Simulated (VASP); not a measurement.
# How the atoms sit in ErIn₃

ErIn₃ in the cubic space group Pm3̄m; a = 4.633 Å. This is the relaxed structure, by PBE in VASP.

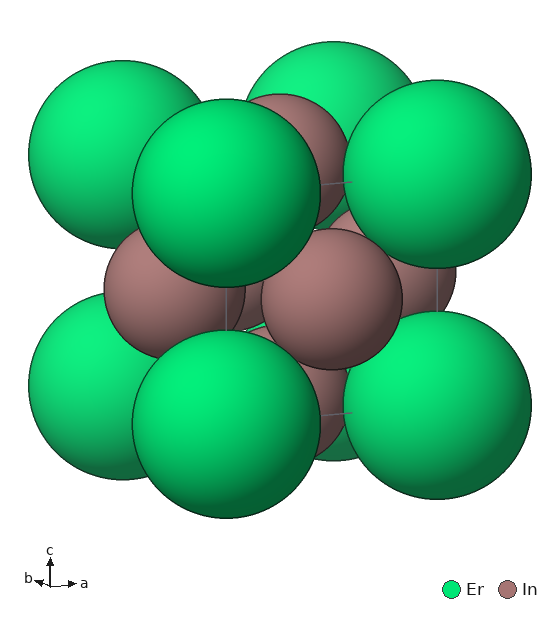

Balls are drawn so that nearest neighbours touch.

Each Er has twelve In neighbours, 3.28 Å away, at the corners of a regular cuboctahedron. Each In has four Er neighbours, 3.28 Å away, in a flat square.

With 1 formula unit in a cell of 99.4 Å³ the density is 8.54 g/cm³.

Cost of the run (VASP, cell relaxation, PBE, spin-polarised, ErIn3, 4 atoms, k-mesh 8×8×8, cutoff 450 eV): 36 s of wall time on 8 MPI ranks of AMD EPYC 9R45 (Zen 5), shared host.
